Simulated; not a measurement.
# Anharmonic phonons and stability of ThTe (Pm-3m), part 2 of 2

How do the phonons of ThTe change with temperature at fixed cell?

DFT LDA, scalar-relativistic, plane waves, PAW.

So far. Step 3 (The given cell once more, occupations Gaussian …): The static pressure at this volume is -4.0 GPa, so this functional's own equilibrium cell is smaller. Step 4 (Single point at the given cell, occupations …): The static pressure at this volume is -4.0 GPa, so this functional's own equilibrium cell is smaller.

### Step 6. Sampling the crystal at temperature

Displacements are drawn from a Gaussian whose width depends on temperature, the forces on them update the Gaussian until it is self-consistent, and the free energy's curvature decides stability.

input.yaml

```yaml
crystal:
  lattice:
    - [3.838, 0.0, 0.0]
    - [0.0, 3.838, 0.0]
    - [0.0, 0.0, 3.838]
  atoms:
    - { symbol: Th, position: [0.5, 0.5, 0.5] }
    - { symbol: Te, position: [0.0, 0.0, 0.0] }
kpoints:
  mp_grid: { grid: [8, 8, 8] }
hamiltonian:
  xc: lda
scf:
  occupations: { method: methfessel_paxton, width: 0.2 }
output:
  stress: true
  eigenvalues: true
phonons:
  method: fd
  supercell: [2, 2, 2]
  temperatures: { t_max: 400, t_step: 50 }
  qpath:
    path:
      - [[0.0, 0.0, 0.0], [0.0, 0.5, 0.0], [0.5, 0.5, 0.0], [0.0, 0.0, 0.0], [0.5, 0.5, 0.5], [0.0, 0.5, 0.0]]
      - [[0.5, 0.5, 0.0], [0.5, 0.5, 0.5]]
    npoints: 10
  self_consistent:
    temperatures: [0.0, 100.0, 300.0, 800.0]
    max_frames: 128
    max_frequency_error: 2.0
  dielectric: false
  interpolated_qmesh: [11, 11, 11]
```

Run with:

```bash
dft run input.yaml --threads 18 --pin off --max-ram 92160MiB --backend cuda --events-out ev --progress --plain --runs-dir out --max-vram 78GiB
```

Numbers of over 12 decimals in the logs are rounded to 6 here.

Output:

```text
[...]
Crystal: 16 atoms, lattice volume = 452.277 Å³
Basis set: ecut = 420 eV, 8829 PW (Γ)
Bands: 144, of which v1, the nominal top of the filled ones, is band 112 counted from 1 (111 counted from 0)
Symmetry: 384 space group operations
k-points: 10 of 64
[...]
SCF iter   1: F=—  HF=-157614.780756 eV  |F-HF|=—  |Δ(HF+E_count)|=         —  Δρ=3.11e-8  dr2=3.67e-12  ethr=1.00e-12  ⟨swp⟩=3.0  Hψ=3771  notcnv=0
[...]
SCF iter   2: F=-157614.780756 eV  HF=-157614.780756 eV  |F-HF|=0.00e0  |Δ(HF+E_count)|=    0.00e0  S|Δr|=    0.00e0  Δρ=2.05e-8  dr2=1.69e-12  ethr=1.00e-12  ⟨swp⟩=2.9  Hψ=2896  notcnv=0
SCF 1 converged in 2 iterations: F = -157614.780756 eV  dr2 = 1.69e-12
[...]
phonons: the bands overlap, so this run is a metal and interpolates without the dipole-dipole term. If the crystal is really an insulator or semiconductor, its LO-TO splitting is missing
concurrent solve slots: 5 of 6 are kept, ahead of what memory takes: no pass of the eigensolver takes more rounds on 5
[...]
Symmetry: 6 space group operations
k-points: 13 of 64 (time reversal used)
[...]
iter 1 solved again at ethr=4.21e-9 eV; its pass at ethr=3.10e-3 eV (dr2=9.44e-6 eV) is discarded
[...]
SCF iter   7: F=-157614.780739 eV  HF=-157614.780739 eV  |F-HF|=0.00e0  |Δ(HF+E_count)|=  2.91e-11  S|Δr|=    0.00e0  Δρ=1.34e-8  dr2=1.97e-12  ethr=1.00e-12  ⟨swp⟩=7.9  Hψ=8605  notcnv=0
SCF 2 converged in 7 iterations: F = -157614.780739 eV  dr2 = 1.97e-12
[...]
SCF iter   2: F=—  HF=-157614.780329 eV  |F-HF|=—  |Δ(HF+E_count)|=   1.91e-5  S|Δr|=    0.00e0  Δρ=3.93e-5  dr2=2.87e-5  ethr=3.06e-8  ⟨swp⟩=1.2  Hψ=1850  notcnv=0  defer=18
[...]
SCF iter   8: F=-157614.780735 eV  HF=-157614.780735 eV  |F-HF|=0.00e0  |Δ(HF+E_count)|=    0.00e0  S|Δr|=    0.00e0  Δρ=1.22e-8  dr2=1.16e-12  ethr=1.00e-12  ⟨swp⟩=7.9  Hψ=8073  notcnv=0
SCF 3 converged in 8 iterations: F = -157614.780735 eV  dr2 = 1.16e-12
[...]
112.99      115.94 ±  0.08      114.16 ±  0.08
           112.99      115.94 ±  0.08      114.16 ±  0.08
           112.99      115.94 ±  0.08      114.16 ±  0.08
      q 0.0000 0.0000 0.5000, and 2 like it
            72.14       73.02 ±  0.04       71.11 ±  0.05
            72.14       73.02 ±  0.04       71.11 ±  0.05
            99.92      101.42 ±  0.07       99.27 ±  0.08
            99.92      101.42 ±  0.07       99.27 ±  0.08
           109.39      110.03 ±  0.36      109.16 ±  0.36
           120.75      122.66 ±  0.09      120.85 ±  0.10
      q 0.0000 0.5000 0.5000, and 2 like it
            81.69       82.17 ±  0.06       80.77 ±  0.06
            83.08       82.94 ±  0.05       82.91 ±  0.04
            83.08       82.94 ±  0.05       82.91 ±  0.04
            97.35       98.66 ±  0.09       97.16 ±  0.10
           119.56      122.64 ±  0.08      121.15 ±  0.09
           119.56      122.64 ±  0.08      121.15 ±  0.09
      q 0.5000 0.5000 0.5000
           100.51      101.42 ±  0.24      100.24 ±  0.24
           100.51      101.42 ±  0.24      100.24 ±  0.24
           100.51      101.42 ±  0.24      100.24 ±  0.24
           122.90      124.08 ±  0.12      122.26 ±  0.13
           122.90      124.08 ±  0.12      122.26 ±  0.13
           122.90      124.08 ±  0.12      122.26 ±  0.13
  at 800 K
    the largest error of a frequency is 0.22 times what was asked for; the fitted model misses 1.4 % of the forces, every mode counted alike and far frames for less, of frames that it was not fitted to; the frames count as 15.7 of this Gaussian
    softest of the free energy's second derivatives: 69.75 ± 0.17 cm⁻¹ at q 0.0000 0.0000 0.5000; ahead of this temperature's last population 69.83
    the crystal stands in this phase at this temperature, as far as these wave vectors tell
    the ions' mean positions are those at rest
    free energy -19702.580057 ± 0.000189 eV a cell, of which vibrations -0.732462; entropy 137.638 ± 0.036 J/(mol·K) of cells
      by the harmonic crystal on the mesh of its thermodynamic functions, with what the supercell's own 45 modes hold beyond it; by those alone vibrations -0.665929, entropy 126.515
      a free energy on a mesh is no bound; the supercell's own free energy is the best Gaussian's, an upper bound on the crystal's: what lies beyond it on the fitted surface stands below, to be added
    pressure -1.6903 ± 0.0275 GPa; at rest -3.8900, so that the ions' motion makes +2.1997
      stress (GPa, positive in compression): xx -1.6903 ± 0.0275, yy -1.6903 ± 0.0275, zz -1.6903 ± 0.0275, yz 0.0000 ± 0.0000, xz 0.0000 ± 0.0000, xy 0.0000 ± 0.0000
      by the supercell's own 45 modes alone, which lack the rigid motions: in the warmth about 1/16 of what the motion makes, which no ± holds; not to be laid beside figures on a mesh
    beyond the Gaussian, in the hollow that it stands in and those that the ions reach from there, by exact statistics on the surface that is fitted to the frames (rings of 2 beads):
      free energy -0.004913 ± 0.000208 eV a cell
      leaving out a pair of frames, or group of many, changes the fitted energy by up to 0.03 k_B T, T the rings' temperature (one standard deviation); of these ± those of the frequencies lack the bias that few frames leave, and those of the mean squares the mean places' part of it
      pressure +0.0708 ± 0.0207 GPa; with it, by the rings' own mean, -1.6192 ± 0.0281, so that the ions' motion makes +2.2708: by the supercell's own 45 modes alone, as the Gaussian's
      mean square displacement, over the three axes, of site 0 from 0, Th, the most changed: 0.03131 ± 0.00019 Å², of which +0.00261 beyond the Gaussian's
      softest frequency by how far the rings' centres move (above zero always: no sign of whether the crystal stands): 69.47 ± 0.19 cm⁻¹ at q 0.0000 0.5000 0.0000
    frequencies (cm⁻¹; below zero: imaginary; ±: error) of the harmonic crystal, of the Gaussian, of the free energy's second derivatives, each in its own ascending order
      q 0.0000 0.0000 0.0000
           112.99      119.88 ±  0.14      115.43 ±  0.18
           112.99      119.88 ±  0.14      115.43 ±  0.18
           112.99      119.88 ±  0.14      115.43 ±  0.18
      q 0.0000 0.0000 0.5000, and 2 like it
            72.14       74.45 ±  0.12       69.75 ±  0.17
            72.14       74.45 ±  0.12       69.75 ±  0.17
            99.92      103.66 ±  0.13       98.34 ±  0.17
            99.92      103.66 ±  0.13       98.34 ±  0.17
           109.39      111.02 ±  0.21      108.84 ±  0.23
           120.75      125.20 ±  0.12      120.75 ±  0.17
      q 0.0000 0.5000 0.5000, and 2 like it
            81.69       82.69 ±  0.14       79.49 ±  0.24
            83.08       82.69 ±  0.14       82.62 ±  0.13
            83.08       82.99 ±  0.20       82.62 ±  0.13
            97.35      100.82 ±  0.44       96.99 ±  0.50
           119.56      127.39 ±  0.09      123.63 ±  0.12
           119.56      127.39 ±  0.09      123.63 ±  0.12
      q 0.5000 0.5000 0.5000
           100.51      103.18 ±  0.41      100.25 ±  0.45
           100.51      103.18 ±  0.41      100.25 ±  0.45
           100.51      103.18 ±  0.41      100.25 ±  0.45
           122.90      125.97 ±  0.47      121.39 ±  0.54
           122.90      125.97 ±  0.47      121.39 ±  0.54
           122.90      125.97 ±  0.47      121.39 ±  0.54
```

Elapsed: 2.6 min, on 1 × NVIDIA GB200 with 18 threads of Arm Neoverse V2, shared host; peak memory 1.7 GiB.

Numbers from this step:

```
point group                     : m-3m
frames solved                   : 40
pressure of the lattice at rest : -3.890 GPa
```

0 K; each column in its own order of rank; one wavevector of each set of like ones; translations left out; no LO-TO term. Modes at 0K, by row:

| q1 | q2 | q3 | rank | harmonic (cm⁻¹) | gaussian (cm⁻¹) | gaussian error (cm⁻¹) | hessian (cm⁻¹) | hessian error (cm⁻¹) | path integral (cm⁻¹) | path integral error (cm⁻¹) |
| --- | --- | --- | --- | --- | --- | --- | --- | --- | --- | --- |
| 0 | 0 | 0 | 1 | 113 | 113.7 | 0 | 113.5 | 0 | 113.5 | 0.2 |
| 0 | 0 | 0 | 2 | 113 | 113.7 | 0 | 113.5 | 0 | 113.5 | 0.2 |
| 0 | 0 | 0 | 3 | 113 | 113.7 | 0 | 113.5 | 0 | 113.5 | 0.2 |
| 0 | 0 | 0.5 | 1 | 72.1 | 72.4 | 0 | 72.1 | 0 | 72.1 | 0.1 |
| 0 | 0 | 0.5 | 2 | 72.1 | 72.4 | 0 | 72.1 | 0 | 72.1 | 0.1 |
| 0 | 0 | 0.5 | 3 | 99.9 | 100.3 | 0 | 100.1 | 0 | 100.1 | 0.1 |
| 0 | 0 | 0.5 | 4 | 99.9 | 100.3 | 0 | 100.1 | 0 | 100.1 | 0.1 |
| 0 | 0 | 0.5 | 5 | 109.4 | 109.6 | 0 | 109.5 | 0 | 109.4 | 0 |
| 0 | 0 | 0.5 | 6 | 120.7 | 121.2 | 0 | 121 | 0 | 121 | 0.1 |
| 0 | 0.5 | 0.5 | 1 | 81.7 | 81.8 | 0 | 81.7 | 0 | 81.6 | 0.1 |
| 0 | 0.5 | 0.5 | 2 | 83.1 | 83 | 0 | 83 | 0 | 83 | 0 |
| 0 | 0.5 | 0.5 | 3 | 83.1 | 83 | 0 | 83 | 0 | 83 | 0 |
| 0 | 0.5 | 0.5 | 4 | 97.4 | 97.7 | 0 | 97.6 | 0 | 97.5 | 0.1 |
| 0 | 0.5 | 0.5 | 5 | 119.6 | 120.3 | 0 | 120.2 | 0 | 120.1 | 0.2 |
| 0 | 0.5 | 0.5 | 6 | 119.6 | 120.3 | 0 | 120.2 | 0 | 120.1 | 0.2 |
| 0.5 | 0.5 | 0.5 | 1 | 100.5 | 100.6 | 0 | 100.5 | 0 | 100.5 | 0.1 |
| 0.5 | 0.5 | 0.5 | 2 | 100.5 | 100.6 | 0 | 100.5 | 0 | 100.5 | 0.1 |
| 0.5 | 0.5 | 0.5 | 3 | 100.5 | 100.6 | 0 | 100.5 | 0 | 100.5 | 0.1 |
| 0.5 | 0.5 | 0.5 | 4 | 122.9 | 123.2 | 0 | 123 | 0 | 123 | 0.1 |
| 0.5 | 0.5 | 0.5 | 5 | 122.9 | 123.2 | 0 | 123 | 0 | 123 | 0.1 |
| 0.5 | 0.5 | 0.5 | 6 | 122.9 | 123.2 | 0 | 123 | 0 | 123 | 0.1 |

100 K; each column in its own order of rank; one wavevector of each set of like ones; translations left out; no LO-TO term. Modes at 100K, by row:

| q1 | q2 | q3 | rank | harmonic (cm⁻¹) | gaussian (cm⁻¹) | gaussian error (cm⁻¹) | hessian (cm⁻¹) | hessian error (cm⁻¹) | path integral (cm⁻¹) | path integral error (cm⁻¹) |
| --- | --- | --- | --- | --- | --- | --- | --- | --- | --- | --- |
| 0 | 0 | 0 | 1 | 113 | 114.1 | 0.1 | 113.5 | 0.1 | 113.5 | 0.1 |
| 0 | 0 | 0 | 2 | 113 | 114.1 | 0.1 | 113.5 | 0.1 | 113.5 | 0.1 |
| 0 | 0 | 0 | 3 | 113 | 114.1 | 0.1 | 113.5 | 0.1 | 113.5 | 0.1 |
| 0 | 0 | 0.5 | 1 | 72.1 | 72.5 | 0 | 71.8 | 0 | 71.8 | 0.1 |
| 0 | 0 | 0.5 | 2 | 72.1 | 72.5 | 0 | 71.8 | 0 | 71.8 | 0.1 |
| 0 | 0 | 0.5 | 3 | 99.9 | 100.5 | 0 | 99.8 | 0 | 99.8 | 0.1 |
| 0 | 0 | 0.5 | 4 | 99.9 | 100.5 | 0 | 99.8 | 0 | 99.8 | 0.1 |
| 0 | 0 | 0.5 | 5 | 109.4 | 109.6 | 0.2 | 109.3 | 0.2 | 109.3 | 0.2 |
| 0 | 0 | 0.5 | 6 | 120.7 | 121.4 | 0.1 | 120.8 | 0.1 | 120.9 | 0.1 |
| 0 | 0.5 | 0.5 | 1 | 81.7 | 81.9 | 0.1 | 81.4 | 0.1 | 81.4 | 0.1 |
| 0 | 0.5 | 0.5 | 2 | 83.1 | 83 | 0 | 83 | 0 | 83 | 0 |
| 0 | 0.5 | 0.5 | 3 | 83.1 | 83 | 0 | 83 | 0 | 83 | 0 |
| 0 | 0.5 | 0.5 | 4 | 97.4 | 97.9 | 0.1 | 97.4 | 0.1 | 97.4 | 0.1 |
| 0 | 0.5 | 0.5 | 5 | 119.6 | 120.7 | 0 | 120.2 | 0 | 120.2 | 0.1 |
| 0 | 0.5 | 0.5 | 6 | 119.6 | 120.7 | 0 | 120.2 | 0 | 120.2 | 0.1 |
| 0.5 | 0.5 | 0.5 | 1 | 100.5 | 100.7 | 0.2 | 100.3 | 0.2 | 100.3 | 0.2 |
| 0.5 | 0.5 | 0.5 | 2 | 100.5 | 100.7 | 0.2 | 100.3 | 0.2 | 100.3 | 0.2 |
| 0.5 | 0.5 | 0.5 | 3 | 100.5 | 100.7 | 0.2 | 100.3 | 0.2 | 100.3 | 0.2 |
| 0.5 | 0.5 | 0.5 | 4 | 122.9 | 123.3 | 0 | 122.7 | 0 | 122.7 | 0.1 |
| 0.5 | 0.5 | 0.5 | 5 | 122.9 | 123.3 | 0 | 122.7 | 0 | 122.7 | 0.1 |
| 0.5 | 0.5 | 0.5 | 6 | 122.9 | 123.3 | 0 | 122.7 | 0 | 122.7 | 0.1 |

300 K; each column in its own order of rank; one wavevector of each set of like ones; translations left out; no LO-TO term. Modes at 300K, by row:

| q1 | q2 | q3 | rank | harmonic (cm⁻¹) | gaussian (cm⁻¹) | gaussian error (cm⁻¹) | hessian (cm⁻¹) | hessian error (cm⁻¹) | path integral (cm⁻¹) | path integral error (cm⁻¹) |
| --- | --- | --- | --- | --- | --- | --- | --- | --- | --- | --- |
| 0 | 0 | 0 | 1 | 113 | 115.9 | 0.1 | 114.2 | 0.1 | 114 | 0.2 |
| 0 | 0 | 0 | 2 | 113 | 115.9 | 0.1 | 114.2 | 0.1 | 114 | 0.2 |
| 0 | 0 | 0 | 3 | 113 | 115.9 | 0.1 | 114.2 | 0.1 | 114 | 0.2 |
| 0 | 0 | 0.5 | 1 | 72.1 | 73 | 0 | 71.1 | 0 | 71 | 0.1 |
| 0 | 0 | 0.5 | 2 | 72.1 | 73 | 0 | 71.1 | 0 | 71 | 0.1 |
| 0 | 0 | 0.5 | 3 | 99.9 | 101.4 | 0.1 | 99.3 | 0.1 | 99.2 | 0.2 |
| 0 | 0 | 0.5 | 4 | 99.9 | 101.4 | 0.1 | 99.3 | 0.1 | 99.2 | 0.2 |
| 0 | 0 | 0.5 | 5 | 109.4 | 110 | 0.4 | 109.2 | 0.4 | 109 | 0.3 |
| 0 | 0 | 0.5 | 6 | 120.7 | 122.7 | 0.1 | 120.9 | 0.1 | 120.5 | 0.2 |
| 0 | 0.5 | 0.5 | 1 | 81.7 | 82.2 | 0.1 | 80.8 | 0.1 | 80.5 | 0.2 |
| 0 | 0.5 | 0.5 | 2 | 83.1 | 82.9 | 0 | 82.9 | 0 | 82.9 | 0 |
| 0 | 0.5 | 0.5 | 3 | 83.1 | 82.9 | 0 | 82.9 | 0 | 82.9 | 0 |
| 0 | 0.5 | 0.5 | 4 | 97.4 | 98.7 | 0.1 | 97.2 | 0.1 | 97.1 | 0.2 |
| 0 | 0.5 | 0.5 | 5 | 119.6 | 122.6 | 0.1 | 121.1 | 0.1 | 120.8 | 0.2 |
| 0 | 0.5 | 0.5 | 6 | 119.6 | 122.6 | 0.1 | 121.1 | 0.1 | 120.8 | 0.2 |
| 0.5 | 0.5 | 0.5 | 1 | 100.5 | 101.4 | 0.2 | 100.2 | 0.2 | 100 | 0.3 |
| 0.5 | 0.5 | 0.5 | 2 | 100.5 | 101.4 | 0.2 | 100.2 | 0.2 | 100 | 0.3 |
| 0.5 | 0.5 | 0.5 | 3 | 100.5 | 101.4 | 0.2 | 100.2 | 0.2 | 100 | 0.3 |
| 0.5 | 0.5 | 0.5 | 4 | 122.9 | 124.1 | 0.1 | 122.3 | 0.1 | 122 | 0.2 |
| 0.5 | 0.5 | 0.5 | 5 | 122.9 | 124.1 | 0.1 | 122.3 | 0.1 | 122 | 0.2 |
| 0.5 | 0.5 | 0.5 | 6 | 122.9 | 124.1 | 0.1 | 122.3 | 0.1 | 122 | 0.2 |

800 K; each column in its own order of rank; one wavevector of each set of like ones; translations left out; no LO-TO term. Modes at 800K, by row:

| q1 | q2 | q3 | rank | harmonic (cm⁻¹) | gaussian (cm⁻¹) | gaussian error (cm⁻¹) | hessian (cm⁻¹) | hessian error (cm⁻¹) | path integral (cm⁻¹) | path integral error (cm⁻¹) |
| --- | --- | --- | --- | --- | --- | --- | --- | --- | --- | --- |
| 0 | 0 | 0 | 1 | 113 | 119.9 | 0.1 | 115.4 | 0.2 | 115.2 | 0.3 |
| 0 | 0 | 0 | 2 | 113 | 119.9 | 0.1 | 115.4 | 0.2 | 115.2 | 0.3 |
| 0 | 0 | 0 | 3 | 113 | 119.9 | 0.1 | 115.4 | 0.2 | 115.2 | 0.3 |
| 0 | 0 | 0.5 | 1 | 72.1 | 74.4 | 0.1 | 69.8 | 0.2 | 69.5 | 0.2 |
| 0 | 0 | 0.5 | 2 | 72.1 | 74.4 | 0.1 | 69.8 | 0.2 | 69.5 | 0.2 |
| 0 | 0 | 0.5 | 3 | 99.9 | 103.7 | 0.1 | 98.3 | 0.2 | 98.2 | 0.3 |
| 0 | 0 | 0.5 | 4 | 99.9 | 103.7 | 0.1 | 98.3 | 0.2 | 98.2 | 0.3 |
| 0 | 0 | 0.5 | 5 | 109.4 | 111 | 0.2 | 108.8 | 0.2 | 108.7 | 0.2 |
| 0 | 0 | 0.5 | 6 | 120.7 | 125.2 | 0.1 | 120.7 | 0.2 | 120.6 | 0.3 |
| 0 | 0.5 | 0.5 | 1 | 81.7 | 82.7 | 0.1 | 79.5 | 0.2 | 79.2 | 0.2 |
| 0 | 0.5 | 0.5 | 2 | 83.1 | 82.7 | 0.1 | 82.6 | 0.1 | 82.5 | 0.1 |
| 0 | 0.5 | 0.5 | 3 | 83.1 | 83 | 0.2 | 82.6 | 0.1 | 82.5 | 0.1 |
| 0 | 0.5 | 0.5 | 4 | 97.4 | 100.8 | 0.4 | 97 | 0.5 | 96.7 | 0.5 |
| 0 | 0.5 | 0.5 | 5 | 119.6 | 127.4 | 0.1 | 123.6 | 0.1 | 123.6 | 0.2 |
| 0 | 0.5 | 0.5 | 6 | 119.6 | 127.4 | 0.1 | 123.6 | 0.1 | 123.6 | 0.2 |
| 0.5 | 0.5 | 0.5 | 1 | 100.5 | 103.2 | 0.4 | 100.2 | 0.5 | 100.2 | 0.5 |
| 0.5 | 0.5 | 0.5 | 2 | 100.5 | 103.2 | 0.4 | 100.2 | 0.5 | 100.2 | 0.5 |
| 0.5 | 0.5 | 0.5 | 3 | 100.5 | 103.2 | 0.4 | 100.2 | 0.5 | 100.2 | 0.5 |
| 0.5 | 0.5 | 0.5 | 4 | 122.9 | 126 | 0.5 | 121.4 | 0.5 | 120.7 | 0.5 |
| 0.5 | 0.5 | 0.5 | 5 | 122.9 | 126 | 0.5 | 121.4 | 0.5 | 120.7 | 0.5 |
| 0.5 | 0.5 | 0.5 | 6 | 122.9 | 126 | 0.5 | 121.4 | 0.5 | 120.7 | 0.5 |

By temperature, by row:

| T (K) | verdict | pressure (GPa) | error (GPa) | vibrational free energy (eV/cell) | entropy (J/mol-cell/K) | free energy beyond the Gaussian (eV/cell) | mean-square displacement of the first Th, sum over three axes, rings (Å²) | rings doubtful |
| --- | --- | --- | --- | --- | --- | --- | --- | --- |
| 0 | stable | -3.68 | 0.0035 | 0.03566 | 0 | -1.29e-5 | 0.002289 | false |
| 100 | stable | -3.551 | 0.0051 | 0.0194 | 39.05 | -9.58e-5 | 0.004202 | false |
| 300 | stable | -3.023 | 0.0071 | -0.1228 | 90 | -7.11e-4 | 0.01151 | false |
| 800 | stable | -1.69 | 0.028 | -0.7325 | 137.6 | -0.00491 | 0.03131 | false |

Table of lowest frequency on the supercell's wavevectors (translations apart) by temperature:

| temperature (K) | harmonic (cm⁻¹) | gaussian (cm⁻¹) | hessian (cm⁻¹) | path integral (cm⁻¹) |
| --- | --- | --- | --- | --- |
| 0 | 72.1 | 72.4 | 72.1 | 72.1 |
| 100 | 72.1 | 72.5 | 71.8 | 71.8 |
| 300 | 72.1 | 73.0 | 71.1 | 71.0 |
| 800 | 72.1 | 74.5 | 69.8 | 69.5 |

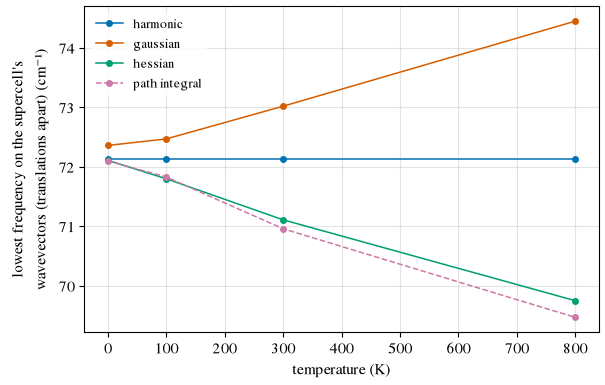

Lowest frequency on the supercell's wavevectors (translations apart) against temperature.

Free-energy Hessian at 800 K, interpolated by phonopy, no LO-TO term. The phonon branches at the labelled points (cm⁻¹):

| point | branch 1 | branch 2 | branch 3 | branch 4 | branch 5 | branch 6 |
| --- | --- | --- | --- | --- | --- | --- |
| Γ | 0 | 0 | 0 | 115 | 115 | 115 |
| X | 70 | 70 | 98 | 98 | 109 | 121 |
| M | 80 | 83 | 83 | 97 | 124 | 124 |
| Γ | 0 | 0 | 0 | 115 | 115 | 115 |
| R | 100 | 100 | 100 | 121 | 121 | 121 |
| X | 70 | 70 | 98 | 98 | 109 | 121 |
| jump to M | 80 | 83 | 83 | 97 | 124 | 124 |
| R | 100 | 100 | 100 | 121 | 121 | 121 |

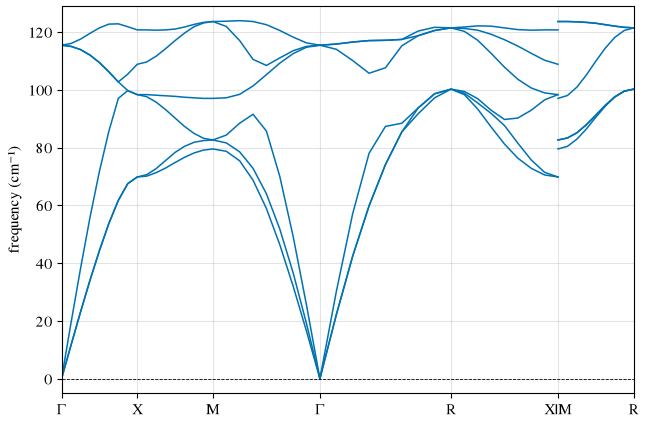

Phonon branches along the path.

The highest branch reaches 124 cm⁻¹ on this path, between M and Γ. No branch goes imaginary on this path.

### Step 7. What came out

```json
{
 "0 K": "stable; softest mode 72.1 cm⁻¹ (harmonic 72.1); pressure -3.68 GPa",
 "100 K": "stable; softest mode 71.8 cm⁻¹ (harmonic 72.1); pressure -3.55 GPa",
 "300 K": "stable; softest mode 71.1 cm⁻¹ (harmonic 72.1); pressure -3.02 GPa",
 "800 K": "stable; softest mode 69.8 cm⁻¹ (harmonic 72.1); pressure -1.69 GPa"
}
```

In words: At fixed cell ThTe is judged stable at 0 K, stable at 100 K, stable at 300 K and stable at 800 K. The crystal is harmonically stable on these wavevectors; at fixed cell its lowest frequency is 72.1 cm⁻¹ in the harmonic picture and 69.8 cm⁻¹ from the free energy at 800 K. The free-energy curvature lies below the Gaussian's frequency because the cubic (bubble) term lowers it; of these two only the curvature can turn negative. At 800 K the largest relative shift among harmonically stable modes above 20 cm⁻¹ that exceeds three times its error is at q = (0, 0.5, 0.5): 120 cm⁻¹ becomes 124 ± 0.1 cm⁻¹, matching modes by rank. The pressure column includes -3.9 GPa of the lattice at rest on the supercell's coarser k-mesh; in the Gaussian the ions' motion adds +2.20 GPa at 800 K, from the supercell's own modes alone. The path-integral figures under 0 K were sampled at 3.2 K. The cell is held fixed, the 16-atom supercell samples only its own wavevectors, and linewidths are not included; the verdicts are statistical. The PAW files were made for PBE and are used here under another functional, for which the program regenerates the frozen cores. The series or run stands on the volume of the database entry, not on this functional's own equilibrium cell.

[Logs are printed without paths, hosts, clocks, repeated set-up lines and the standing remarks that a program may print on its own settings, such as how far it seeks lower states.]

[Hosts, paths, dates, database ids (printed as entryN), source tags and the programs' standing remarks are cut or masked in the printed files.]

[A step with changed settings may run another functional than the one named; its input shows which.]
